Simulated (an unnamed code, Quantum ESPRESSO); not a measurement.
# CsI (Fm-3m): phonons by linear response, part 2 of 4

How does CsI (Fm-3m) vibrate, and is this structure a minimum?

Quantum ESPRESSO 7.5; DFT LDA, scalar-relativistic, plane waves, PseudoDojo stringent norm-conserving pseudopotentials.

So far. Step 2 (A first look): A gap of 3.5 eV opens on this mesh, so the crystal is taken as an insulator; the start stands at -1.3 GPa. Step 4 (Ground state): The cell stands at -0.002 GPa, close enough for phonons. The relaxed cell has a = 7.454 Å (conventional setting).

**5. Phonons on a q mesh**

Linear response treats each wavevector in the unit cell, with no supercell; the 2×2×2 mesh fixes the range of the force constants to be had.

File ph.in:

```
phonons
&inputph
   prefix = 'x'
   outdir = './tmp'
   fildyn = 'x.dyn'
   tr2_ph = 1.0d-18
   epsil = .true.
   ldisp = .true.
   nq1 = 2
   nq2 = 2
   nq3 = 2
/
```

On the command line:

```bash
$ OMP_NUM_THREADS=1 mpirun -n 2 ph.x -nk 2 -in ph.in > ph.out
```

Numbers of over 12 decimals in the logs are rounded to 6 here.

The log of the run:

```text
[banners, grids, parts of the stress and lines that vanish by symmetry left out]
[banner, memory and clock lines left out]
Program PHONON v.7.5

     ./tmp/x.save/

     IMPORTANT: XC functional enforced from input :
     Exchange-correlation= PW
                           (   1   4   0   0   0   0   0)
     Any further DFT definition will be discarded
     Please, verify this is what you really want

     G-vector sticks info

     Reading collected, re-writing distributed wavefunctions in ./tmp/

     Dynamical matrices for ( 2, 2, 2)  uniform grid of q-points
     (   3 q-points):
       N         xq(1)         xq(2)         xq(3)
       1   0.000000000   0.000000000   0.000000000
       2   0.500000000  -0.500000000   0.500000000
       3   0.000000000  -1.000000000   0.000000000

     Number and degeneracy of irreps per q-point
       N         xq(1)         xq(2)         xq(3)   N irreps
       1   0.000000000   0.000000000   0.000000000       2
        3   3
       2   0.500000000  -0.500000000   0.500000000       4
        1   2   1   2
       3   0.000000000  -1.000000000   0.000000000       4
        1   1   2   2

     Calculation of q =    0.0000000   0.0000000   0.0000000

     phonons

     bravais-lattice index     =            2
     lattice parameter (alat)  =      14.0854  a.u.
     unit-cell volume          =     698.6241 (a.u.)^3
     number of atoms/cell      =            2
     number of atomic types    =            2
     kinetic-energy cut-off    =      76.0000  Ry
     charge density cut-off    =     304.0000  Ry
     convergence threshold     =      1.0E-18
     beta                      =       0.7000
     number of iterations used =            4
     Exchange-correlation= PW
                           (   1   4   0   0   0   0   0)

     celldm(1)=   14.08536  celldm(2)=    0.00000  celldm(3)=    0.00000
     celldm(4)=    0.00000  celldm(5)=    0.00000  celldm(6)=    0.00000

     crystal axes: (cart. coord. in units of alat)
               a(1) = ( -0.5000  0.0000  0.5000 )
               a(2) = (  0.0000  0.5000  0.5000 )
               a(3) = ( -0.5000  0.5000  0.0000 )

     reciprocal axes: (cart. coord. in units 2 pi/alat)
               b(1) = ( -1.0000 -1.0000  1.0000 )
               b(2) = (  1.0000  1.0000  1.0000 )
               b(3) = ( -1.0000  1.0000 -1.0000 )

     Atoms inside the unit cell:

     Cartesian axes

     site n.  atom      mass           positions (alat units)
        1  Cs    132.9055   tau(    1) = (    0.00000    0.00000    0.00000  )
        2  I     126.9045   tau(    2) = (   -0.50000    0.50000    0.50000  )

     Computing dynamical matrix for
                    q = (   0.0000000   0.0000000   0.0000000 )

     49 Sym.Ops. (with q -> -q+G )

     G cutoff = 1527.7403  (  62487 G-vectors)     FFT grid: ( 60, 60, 60)
     number of k points=     8

     PseudoPot. # 1 for Cs read from file:
     ./pseudo/Cs.upf
     Pseudo is Norm-conserving + core correction, Zval =  9.0

     PseudoPot. # 2 for I  read from file:
     ./pseudo/I.upf
     Pseudo is Norm-conserving + core correction, Zval = 17.0

     Mode symmetry, O_h (m-3m)  point group:

     Electric field:
     Dielectric constant
     Born effective charges in two ways

     Atomic displacements:
     There are    2 irreducible representations

     Representation     1      3 modes -  To be done

     Representation     2      3 modes -  To be done

     Alpha used in Ewald sum =   2.8000

     Electric Fields Calculation

      iter #   1   av.it.:   6.7
      thresh= 1.000E-02 alpha_mix =  0.700 |ddv_scf|^2 =  4.321E-08

      [... iterations left out ...]
      iter #   8   av.it.:  14.9
      thresh= 7.468E-10 alpha_mix =  0.700 |ddv_scf|^2 =  1.128E-19

     End of electric fields calculation

          Dielectric constant in cartesian axis

          (       3.075073806       0.000000000       0.000000000 )
          (       0.000000000       3.075073806      -0.000000000 )
          (       0.000000000      -0.000000000       3.075073806 )

          Effective charges (d Force / dE) in cartesian axis without acoustic sum rule applied (asr)

           atom    1  Cs    Mean Z*:        1.20051
      Ex  (        1.20051        0.00000       -0.00000 )
      Ey  (       -0.00000        1.20051       -0.00000 )
      Ez  (       -0.00000       -0.00000        1.20051 )
           atom    2  I     Mean Z*:       -1.22197
      Ex  (       -1.22197        0.00000        0.00000 )
      Ey  (        0.00000       -1.22197       -0.00000 )
      Ez  (        0.00000       -0.00000       -1.22197 )

          Effective charges Sum: Mean:       -0.02146
             -0.02146        0.00000        0.00000
              0.00000       -0.02146       -0.00000
              0.00000       -0.00000       -0.02146

          Effective charges (d Force / dE) in cartesian axis with asr applied:
           atom    1  Cs    Mean Z*:        1.21124
      E*x (        1.21124       -0.00000       -0.00000 )
      E*y (       -0.00000        1.21124        0.00000 )
      E*z (       -0.00000        0.00000        1.21124 )
           atom    2  I     Mean Z*:       -1.21124
      E*x (       -1.21124        0.00000        0.00000 )
      E*y (        0.00000       -1.21124       -0.00000 )
      E*z (        0.00000       -0.00000       -1.21124 )

     Representation #   1 modes #   1   2   3

     Self-consistent Calculation

      iter #   1   av.it.:   8.4
      thresh= 1.000E-02 alpha_mix =  0.700 |ddv_scf|^2 =  1.083E-06

      [... iterations left out ...]
      iter #   9   av.it.:  14.8
      thresh= 1.314E-10 alpha_mix =  0.700 |ddv_scf|^2 =  2.777E-20

     End of self-consistent calculation

     Convergence has been achieved

     Representation #   2 modes #   4   5   6

     Self-consistent Calculation

      iter #   1   av.it.:   6.0
      thresh= 1.000E-02 alpha_mix =  0.700 |ddv_scf|^2 =  5.861E-08

      [... iterations left out ...]
      iter #   8   av.it.:  14.5
      thresh= 1.817E-10 alpha_mix =  0.700 |ddv_scf|^2 =  7.039E-20

     End of self-consistent calculation

     Convergence has been achieved

     Number of q in the star =    1
     List of q in the star:
          1   0.000000000   0.000000000   0.000000000

          Dielectric constant in cartesian axis

          (       3.075073806       0.000000000       0.000000000 )
          (       0.000000000       3.075073806      -0.000000000 )
          (       0.000000000      -0.000000000       3.075073806 )

          Effective charges (d Force / dE) in cartesian axis without acoustic sum rule applied (asr)

           atom    1  Cs    Mean Z*:        1.20051
      Ex  (        1.20051        0.00000       -0.00000 )
      Ey  (       -0.00000        1.20051       -0.00000 )
      Ez  (       -0.00000       -0.00000        1.20051 )
           atom    2  I     Mean Z*:       -1.22197
      Ex  (       -1.22197        0.00000        0.00000 )
      Ey  (        0.00000       -1.22197       -0.00000 )
      Ez  (        0.00000       -0.00000       -1.22197 )

          Effective charges Sum: Mean:       -0.02146
             -0.02146        0.00000        0.00000
              0.00000       -0.02146       -0.00000
              0.00000       -0.00000       -0.02146

          Effective charges (d Force / dE) in cartesian axis with asr applied:
           atom    1  Cs    Mean Z*:        1.21124
      E*x (        1.21124       -0.00000       -0.00000 )
      E*y (       -0.00000        1.21124        0.00000 )
      E*z (       -0.00000        0.00000        1.21124 )
           atom    2  I     Mean Z*:       -1.21124
      E*x (       -1.21124        0.00000        0.00000 )
      E*y (        0.00000       -1.21124       -0.00000 )
      E*z (        0.00000       -0.00000       -1.21124 )

          Effective charges (d P / du) in cartesian axis

           atom      1Cs
      Px  (        1.20052       -0.00000        0.00000 )
      Py  (       -0.00000        1.20052       -0.00000 )
      Pz  (        0.00000       -0.00000        1.20052 )
           atom      2I
      Px  (       -1.22196        0.00000       -0.00000 )
      Py  (        0.00000       -1.22196        0.00000 )
      Pz  (       -0.00000        0.00000       -1.22196 )

     Diagonalizing the dynamical matrix

     q = (    0.000000000   0.000000000   0.000000000 )

 **************************************************************************
     freq (    1) =       0.043328 [THz] =       1.445271 [cm-1]
     freq (    2) =       0.043328 [THz] =       1.445271 [cm-1]
     freq (    3) =       0.043328 [THz] =       1.445271 [cm-1]
     freq (    4) =       2.151725 [THz] =      71.773828 [cm-1]
     freq (    5) =       2.151725 [THz] =      71.773828 [cm-1]
     freq (    6) =       2.151725 [THz] =      71.773828 [cm-1]
 **************************************************************************

     Mode symmetry, O_h (m-3m)  point group:

     freq (   1-   3) =          1.4  [cm-1]   --> T_1u G_15  G_4- I
     freq (   4-   6) =         71.8  [cm-1]   --> T_1u G_15  G_4- I

     Calculation of q =    0.5000000  -0.5000000   0.5000000
     [... set-up and bands at k+q left out ...]

     Mode symmetry, D_3d (-3m)  point group:

     Atomic displacements:
     There are    4 irreducible representations

     Representation     1      1 modes -  To be done

     Representation     2      2 modes -  To be done

     Representation     3      1 modes -  To be done

     Representation     4      2 modes -  To be done

     Message from routine init_vloc:
     Interpolation table for Vloc re-allocated

     Alpha used in Ewald sum =   2.8000

     Representation #   1 mode #   1

     Self-consistent Calculation

      iter #   1   av.it.:   8.8
      thresh= 1.000E-02 alpha_mix =  0.700 |ddv_scf|^2 =  7.182E-05

      [... iterations left out ...]
      iter #  10   av.it.:  12.5
      thresh= 3.932E-10 alpha_mix =  0.700 |ddv_scf|^2 =  4.687E-20

     End of self-consistent calculation

     Convergence has been achieved

     Representation #   2 modes #   2   3

     Self-consistent Calculation

[...]
[... iterations left out ...]
[...]
End of self-consistent calculation

     Convergence has been achieved

     Representation #   3 mode #   4

     Self-consistent Calculation

[...]
[... iterations left out ...]
[...]
End of self-consistent calculation

     Convergence has been achieved

     Representation #   4 modes #   5   6

     Self-consistent Calculation

[...]
[... iterations left out ...]
[...]
End of self-consistent calculation

     Convergence has been achieved

     Number of q in the star =    4
     List of q in the star:
          1   0.500000000  -0.500000000   0.500000000
          2   0.500000000   0.500000000  -0.500000000
          3  -0.500000000  -0.500000000  -0.500000000
          4   0.500000000  -0.500000000  -0.500000000

     Diagonalizing the dynamical matrix

     q = (    0.500000000  -0.500000000   0.500000000 )

 **************************************************************************
     freq (    1) =       1.562213 [THz] =      52.109807 [cm-1]
     freq (    2) =       1.562213 [THz] =      52.109807 [cm-1]
     freq (    3) =       1.664839 [THz] =      55.533052 [cm-1]
     freq (    4) =       1.664839 [THz] =      55.533052 [cm-1]
     freq (    5) =       1.923716 [THz] =      64.168242 [cm-1]
     freq (    6) =       2.125594 [THz] =      70.902182 [cm-1]
 **************************************************************************

     Mode symmetry, D_3d (-3m)  point group:

     freq (   1-   2) =         52.1  [cm-1]   --> E_u  L_3'
     freq (   3-   4) =         55.5  [cm-1]   --> E_g  L_3
     freq (   5-   5) =         64.2  [cm-1]   --> A_1g L_1
     freq (   6-   6) =         70.9  [cm-1]   --> A_2u L_2'

     Calculation of q =    0.0000000  -1.0000000   0.0000000
     [... set-up and bands at k+q left out ...]

     Mode symmetry, D_4h(4/mmm) point group:

     Atomic displacements:
     There are    4 irreducible representations

     Representation     1      1 modes -  To be done

     Representation     2      1 modes -  To be done

     Representation     3      2 modes -  To be done

     Representation     4      2 modes -  To be done

     Alpha used in Ewald sum =   2.8000

     Representation #   1 mode #   1

     Self-consistent Calculation

[...]
[... iterations left out ...]
[...]
End of self-consistent calculation

     Convergence has been achieved

     Representation #   2 mode #   2

     Self-consistent Calculation

[...]
[... iterations left out ...]
[...]
End of self-consistent calculation

     Convergence has been achieved

     Representation #   3 modes #   3   4

     Self-consistent Calculation

      iter #   1   av.it.:   8.3
      thresh= 1.000E-02 alpha_mix =  0.700 |ddv_scf|^2 =  3.568E-06

      [... iterations left out ...]
      iter #   9   av.it.:  13.8
      thresh= 3.073E-10 alpha_mix =  0.700 |ddv_scf|^2 =  9.589E-20

     End of self-consistent calculation

     Convergence has been achieved

     Representation #   4 modes #   5   6

     Self-consistent Calculation

      iter #   1   av.it.:   5.8
      thresh= 1.000E-02 alpha_mix =  0.700 |ddv_scf|^2 =  2.766E-07

      [... iterations left out ...]
      iter #   9   av.it.:  13.8
      thresh= 1.093E-10 alpha_mix =  0.700 |ddv_scf|^2 =  4.155E-21

     End of self-consistent calculation

     Convergence has been achieved

     Number of q in the star =    3
     List of q in the star:
          1   0.000000000  -1.000000000   0.000000000
          2  -1.000000000   0.000000000   0.000000000
          3   0.000000000   0.000000000   1.000000000

     Diagonalizing the dynamical matrix

     q = (    0.000000000  -1.000000000   0.000000000 )

 **************************************************************************
     freq (    1) =       0.502567 [THz] =      16.763815 [cm-1]
     freq (    2) =       0.502567 [THz] =      16.763815 [cm-1]
     freq (    3) =       0.997815 [THz] =      33.283531 [cm-1]
     freq (    4) =       2.203863 [THz] =      73.512965 [cm-1]
     freq (    5) =       2.203863 [THz] =      73.512965 [cm-1]
     freq (    6) =       2.258722 [THz] =      75.342851 [cm-1]
 **************************************************************************

     Mode symmetry, D_4h(4/mmm) point group:

     freq (   1-   2) =         16.8  [cm-1]   --> E_u  X_5' M_5'
     freq (   3-   3) =         33.3  [cm-1]   --> A_2u X_4' M_4'
     freq (   4-   5) =         73.5  [cm-1]   --> E_u  X_5' M_5'
     freq (   6-   6) =         75.3  [cm-1]   --> A_2u X_4' M_4'
```

Read from the output:

* miss of the charge sum rule: 0.02146 e
* largest acoustic frequency at the zone centre before the sum rule: 1.45 cm⁻¹
* highest optical zone-centre mode (no LO-TO term): 71.77 cm⁻¹
* lowest optical zone-centre mode: 71.77 cm⁻¹
* mean high-frequency dielectric constant: 3.075
* largest Born charge in size (third of the trace): 1.222 e
* lowest mode on the q mesh (acoustic ones at the zone centre apart): 16.76 cm⁻¹

Frequencies (cm⁻¹) at each irreducible wavevector; negative means imaginary. Frequencies by wavevector:

| q (fractions) | star | mode 1 | mode 2 | mode 3 | mode 4 | mode 5 | mode 6 |
| --- | --- | --- | --- | --- | --- | --- | --- |
| 0 0 0 | 1 | 1.45 | 1.45 | 1.45 | 71.77 | 71.77 | 71.77 |
| 0 0 -0.5 | 4 | 52.11 | 52.11 | 55.53 | 55.53 | 64.17 | 70.9 |
| 0 -0.5 -0.5 | 3 | 16.76 | 16.76 | 33.28 | 73.51 | 73.51 | 75.34 |

Born charge (rows field, columns displacement), before the sum rule (e), principal values of the symmetric part by kind of site:

| atom | atoms with these values | low | middle | high | mean |
| --- | --- | --- | --- | --- | --- |
| Cs1 | 1 | 1.20 | 1.20 | 1.20 | 1.20 |
| I2 | 1 | -1.22 | -1.22 | -1.22 | -1.22 |

In full for I2:

```
-1.22  0.00  0.00
 0.00 -1.22  0.00
 0.00  0.00 -1.22
```

High-frequency dielectric tensor:

```
3.08 0.00 0.00
0.00 3.08 0.00
0.00 0.00 3.08
```

The acoustic modes at Γ come out as far as 1.4 cm⁻¹ from zero, where they should vanish, a small numerical error; the Born charges miss their sum rule by 0.021 e, which is fair.

**6. Force constants in real space**

The dynamical matrices of the mesh are Fourier-transformed to force constants in real space, after the long-range dipole part is taken out.

File q2r.in:

```
&input
   fildyn = 'x.dyn'
   zasr = 'crystal'
   flfrc = 'x.fc'
/
```

On the command line:

```bash
$ q2r.x < q2r.in > q2r.out
```

The log of the run:

```text
[banners, grids, parts of the stress and lines that vanish by symmetry left out]
[banner, memory and clock lines left out]
Program Q2R v.7.5

  reading grid info from file x.dyn0

  reading force constants from file x.dyn1
 macroscopic fields = T
   3.07507   0.00000   0.00000
   0.00000   3.07507  -0.00000
[...]
na=            1
[...]
na=            2
[...]
0.00000  -1.22197  -0.00000
   0.00000  -0.00000  -1.22197
  Norm of the difference between old and new effective charges:    0.026283
  alpha Ewald:    5.025461
  nqs=            1
 q=   0.00000000  0.00000000  0.00000000
  reading force constants from file x.dyn2
  alpha Ewald:    5.025461
  nqs=            4
 q=   0.50000000 -0.50000000  0.50000000
[...]
reading force constants from file x.dyn3
  alpha Ewald:    5.025461
  nqs=            3
[...]
q=  -1.00000000  0.00000000  0.00000000
 q=   0.00000000  0.00000000  1.00000000

      q-space grid ok, #points =    8

      fft-check success (sum of imaginary terms < 10^-12)
```

**7. Dispersion**

From the force constants any wavevector is cheap; points of the mesh come back as solved, but for the sum rule and, in polar crystals, the LO-TO term at Γ; the rest is interpolation.

File matdyn.in:

```
&input
   asr = 'crystal'
   flfrc = 'x.fc'
   flfrq = 'x.freq'
   flvec = 'x.modes'
   q_in_band_form = .true.
   q_in_cryst_coord = .true.
/
8
  0.0000000   0.0000000   0.0000000  12  ! GAMMA
  0.0000000   0.5000000   0.5000000  12  ! X
  0.0000000   0.6250000   0.3750000   1  ! U
 -0.3750000   0.3750000   0.0000000  12  ! K
  0.0000000   0.0000000   0.0000000  12  ! GAMMA
  0.0000000   0.5000000   0.0000000  12  ! L
 -0.2500000   0.5000000   0.2500000  12  ! W
  0.0000000   0.5000000   0.5000000   1  ! X
```

On the command line:

```bash
$ matdyn.x -in matdyn.in > matdyn.out
```

The log of the run:

```text
[banner, memory and clock lines left out]
Program MATDYN v.7.5

 mass for atomic type   1 not given; uses mass from file x.fc
 mass for atomic type   2 not given; uses mass from file x.fc
 Norm of the difference between old and new effective charges:    3.46e-18

 Norm of the difference between old and new force-constants:   2.46241e-05
```

Numbers from this step:

- lowest frequency on the path: 0 cm⁻¹

Matdyn.x, sum rule crystal. The phonon branches at the labelled points (cm⁻¹):

| point | branch 1 | branch 2 | branch 3 | branch 4 | branch 5 | branch 6 |
| --- | --- | --- | --- | --- | --- | --- |
| Γ | 0 | 0 | 0 | 72 | 72 | 93 |
| X | 17 | 17 | 33 | 74 | 74 | 75 |
| U | 31 | 31 | 40 | 68 | 71 | 76 |
| jump to K | 31 | 31 | 40 | 68 | 71 | 76 |
| Γ | 0 | 0 | 0 | 72 | 72 | 93 |
| L | 52 | 52 | 56 | 56 | 64 | 71 |
| W | 27 | 27 | 55 | 56 | 75 | 75 |
| X | 17 | 17 | 33 | 74 | 74 | 75 |

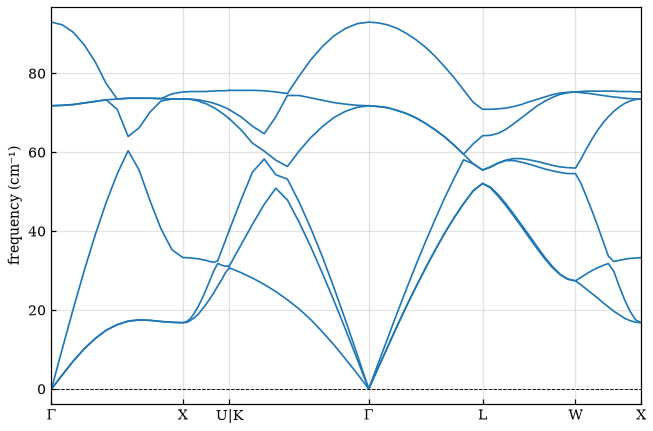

Phonon branches along the path.

All branches are real along the path.

(Part 2 of 4 ends here.)

[Host names and launcher messages were left out of these logs when they were recorded.]

[Logs are printed without paths, hosts, clocks, repeated set-up lines and the standing remarks that a program may print on its own settings, such as how far it seeks lower states.]

[Hosts, paths, dates, database ids (printed as entryN), source tags and the programs' standing remarks are cut or masked in the printed files.]
